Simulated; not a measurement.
# One shape, several levels: H2O+ (SMILES [OH2+])

Wanted: a comparison of 6 runs (UHF/3-21G, U-r2SCAN0/3-21G, UHSE06/3-21G, RPA@PBE/6-31G*, UMP2/3-21G, UCCSDTQ/3-21G) of H2O+. 

The calculation is run with an electronic-structure code.

6 further runs of the same task are left out: 2 that didn't finish, 4 set aside as unsound or not needed.

**What is known from experiment.**

Rovibronic levels of the Ã⁺ state were measured by PFI-ZEKE photoelectron spectroscopy on a supersonic beam of water in rare gas [1]. Relative to the ground level of the cation, and with linear-molecule bending labels, the term values include 12493.9 ± 1.1 cm⁻¹ for an N = 1 level of Π(060), 13408.8 ± 1.1 cm⁻¹ for the 0₀₀ level of Σ(070) and 14334.4 ± 1.1 cm⁻¹ for the 1₁₁ level of Π(080), F₁ component [1]. These three agree within 1 cm⁻¹ with earlier experimental values tabulated in the same paper [1]. A level at 9920.5 ± 1.1 cm⁻¹ is assigned tentatively to 1₀₁ of Σ(030), from the only line observed and by analogy with Σ(070) [1]. All four levels contain several quanta of bending, so none of them gives the separation of the two potential minima; the matching calculation is one of rovibronic levels with Renner–Teller coupling, not a difference of static energies.

The geometry was retrieved by laser-induced electron diffraction (FT-LIED) on isolated molecules in a 3.2 µm laser field [2]. At 3.4 V/Å, Gaussian fits to the Fourier spectrum give an O–H distance of 1.24 ± 0.08 Å and an H–H distance of 2.04 ± 0.08 Å, from which the H–O–H angle is 111 ± 7° [2]. At 2.5, 3.1 and 3.8 V/Å the O–H distances are 1.14, 1.21 and 1.35 Å, with angles of 115, 117 and 109° [2]. The retrieved bond length rises with field, though the steps between neighbouring fields are comparable with the uncertainty quoted at 3.4 V/Å; the angles differ by little more than the uncertainty quoted at 3.4 V/Å. These are structures of the field-dressed cation: the usual field-free bond length is about 1.0 Å, so a calculation without the field should give a distinctly shorter bond.

Sources

[1] "High-resolution photoelectron-spectroscopic investigation of the H$_2$O$^+$ cation in its ${\mathrm {\tilde A^+}}$ electronic state" (2017, arXiv:1705.00974)
[2] "Imaging an isolated water molecule using a single electron wave packet" (2019, arXiv:1906.06998)

The runs below aren't set against these values.

## Step 1: The system as given

H2O+: 3 atoms, total charge +1, spin state doublet. SMILES: `[OH2+]`. The H2–O1 distance was set to 1.507 Å, away from the relaxed value. At this shape a bond of the SMILES string is far longer than usual.

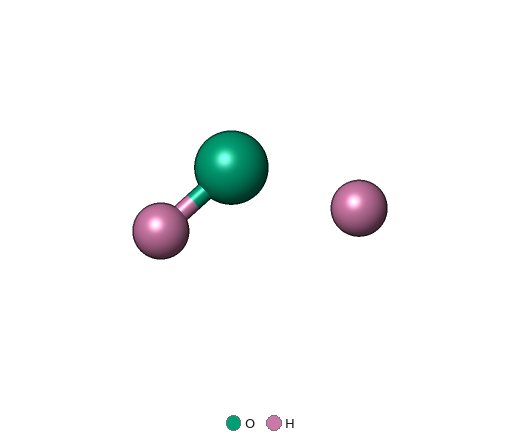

Viewed from a chosen angle; oxygen teal, hydrogen pink.

## Step 2: A single-point energy at UHF/3-21G (run 1)

Contents of in.yaml:

```yaml
crystal:
  periodic: [false, false, false]
  atoms:
    - {symbol: O, position_ang: [-0.631625, -0.073538, -0.349877]}
    - {symbol: H, position_ang: [0.490020, 0.658280, 0.340630]}
    - {symbol: H, position_ang: [-0.606185, -1.072648, -0.451117]}
basis:
  gaussian:
    orbitals: 3-21G.json
total_charge: 1
magnetization:
  spin_polarized: true
  initial_magnetization: 1
hamiltonian:
  xc: hf
accuracy: high
```

The basis set 3-21G is read from a file made from the Basis Set Exchange's data (not shown).

Run with:

```sh
dft run in.yaml --threads 1 --pin off --max-ram 2610MiB --events-out events.jsonl --progress --plain --runs-dir runs
```

The program printed:

```text
Warning: RAYON_NUM_THREADS=1 ignored (pool sized by the plan → 1); use --threads N
Functional definition: HF
  name "HF"
  exchange = exact_x
  correlation = 0
188 factors; integrals over basis functions are off by at most 5.0e-9 eV
mean field evaluation 1: about -2041.7781 eV, gradient 2.7e1 eV
mean field evaluation 2: about -2041.7754 eV, gradient 2.7e1 eV
mean field evaluation 4: about -2044.4946 eV, gradient 1.4e0 eV
mean field evaluation 8: about -2044.5386 eV, gradient 3.3e-1 eV
mean field evaluation 16: about -2044.5488 eV, gradient 1.3e-8 eV
mean field evaluation 32: about -2043.8277 eV, gradient 3.1e0 eV
mean field -2044.54875899 eV, -75.1357810481 hartree, gradient 1.3e-8 eV, S^2 0.824495; 0 other end points of the search recorded, 0 dependent functions left out
reference -2044.54875899 eV, -75.1357810481 hartree; 5, 4 occupied and 8, 9 virtual orbitals, 188 factors
Total energy: -2044.54875899 eV, -75.1357810481 hartree
```

Wall time 0.06 s (1 thread of Arm Neoverse V2, shared host).

## Step 3: A single-point energy at U-r2SCAN0/3-21G (run 2)

Contents of input.yaml:

```yaml
crystal:
  periodic: [false, false, false]
  atoms:
    - {symbol: O, position_ang: [-0.631625, -0.073538, -0.349877]}
    - {symbol: H, position_ang: [0.490020, 0.658280, 0.340630]}
    - {symbol: H, position_ang: [-0.606185, -1.072648, -0.451117]}
basis:
  gaussian: {orbitals: 3-21G.json}
total_charge: 1
magnetization: {spin_polarized: true, initial_magnetization: 1}
hamiltonian: {xc: {name: r2SCAN0}}
accuracy: high
```

The basis set 3-21G is read from a file made from the Basis Set Exchange's data (not shown).

Run with:

```sh
dft run input.yaml --threads 1 --pin off --max-ram 2610MiB --events-out events.jsonl --progress --plain --runs-dir runs
```

The program printed:

```text
Warning: RAYON_NUM_THREADS=1 ignored (pool sized by the plan → 1); use --threads N
Functional definition: r2SCAN0
  name "r2SCAN0"
  parameter a = 0.25
  parameter k0 = 0.174
  parameter k1 = 0.065
  parameter a1 = 4.9479
  exchange = (1 - a)*r2scan_x(k0 = k0, k1 = k1, a1 = a1) + a*exact_x
  correlation = r2scan_c
188 factors; integrals over basis functions are off by at most 5.0e-9 eV
mean field evaluation 1: about -2046.5152 eV, gradient 4.2e1 eV
mean field evaluation 2: about -2042.1511 eV, gradient 5.1e1 eV
mean field evaluation 4: about -2052.7638 eV, gradient 8.7e-1 eV
mean field evaluation 8: about -2052.7687 eV, gradient 6.1e-2 eV
mean field evaluation 16: about -2052.7689 eV, gradient 9.2e-6 eV
mean field -2052.76890530 eV, -75.4378658529 hartree, gradient 8.2e-8 eV, S^2 0.775100; 1 other end points of the search recorded, 0 dependent functions left out
reference -2052.76890571 eV, -75.4378658682 hartree; 5, 4 occupied and 8, 9 virtual orbitals, 188 factors
Total energy: -2052.76890571 eV, -75.4378658682 hartree
```

Run time: 1.4 s. Hardware: 1 thread of Arm Neoverse V2, shared host; peak memory 0.12 GiB.

Runs 3 to 5 aren't shown in full; the table further down has their settings and results.

## Step 4: The energy at UCCSDTQ/3-21G (run 6)

Contents of input.yaml:

```yaml
crystal:
  periodic: [false, false, false]
  atoms:
    - {symbol: O, position_ang: [-0.631625, -0.073538, -0.349877]}
    - {symbol: H, position_ang: [0.490020, 0.658280, 0.340630]}
    - {symbol: H, position_ang: [-0.606185, -1.072648, -0.451117]}
basis:
  gaussian:
    orbitals: 3-21G.json
accuracy: high
scf:
  omitted_lower_state_checks: [cluster_reference, increment]
magnetization:
  spin_polarized: true
  initial_magnetization: 1
total_charge: 1
correlation:
  method: ccsdtq
  frozen_orbitals: {H: 0, O: 1}
```

The basis set 3-21G is read from a file made from the Basis Set Exchange's data (not shown).

Run with:

```sh
dft run input.yaml --threads 1 --pin off --max-ram 2610MiB --events-out events.jsonl --progress --plain --runs-dir runs
```

The program printed:

```text
Warning: RAYON_NUM_THREADS=1 ignored (pool sized by the plan → 1); use --threads N
[... 12 lines left out ...]
1 core orbitals not correlated: weight in the atoms' cores, before any rotation towards them, 1.000 or more for the frozen orbitals, at most 0.000 for the correlated occupied ones
[... 31 lines left out ...]
Total energy: -2047.70929280 eV, -75.2519285231 hartree
Checks for a lower state left out: cluster_reference, increment
```

Wall time 10 s (1 thread of Arm Neoverse V2, shared host); peak memory 0.16 GiB.

## Step 5: Overview of the runs

```tsv
run	level	frozen core orbitals	energy (Eh)	⟨S²⟩	wall time
1	UHF/3-21G	–	-75.135781	0.824	0.06 s
2	U-r2SCAN0/3-21G	–	-75.437866	0.775	1.4 s
3	UHSE06/3-21G	–	-75.402996	0.766	0.74 s
4	RPA@PBE/6-31G* (spherical functions)	1	-75.780315	0.761	0.83 s
5	UMP2/3-21G	1	-75.234541	0.824	0.06 s
6	UCCSDTQ/3-21G	1	-75.251929	0.824	10 s
```

## Step 6: Outcome

```
                                         quantity         value
                              run 6: total energy  -75.25193 Eh
run 6: correlation energy (1 core orbital frozen)    -116.1 mEh
         run 6: ⟨S²⟩ of the reference determinant         0.824
                             run 6: T1 diagnostic         0.034
```

In words: Below the UHF energy at the same shape and in the same basis (3-21G): UMP2 -98.8 mEh; UCCSDTQ -116.1 mEh. Totals of different functionals can't be ranked against each other. All runs together took 13 s, the longest 10 s.
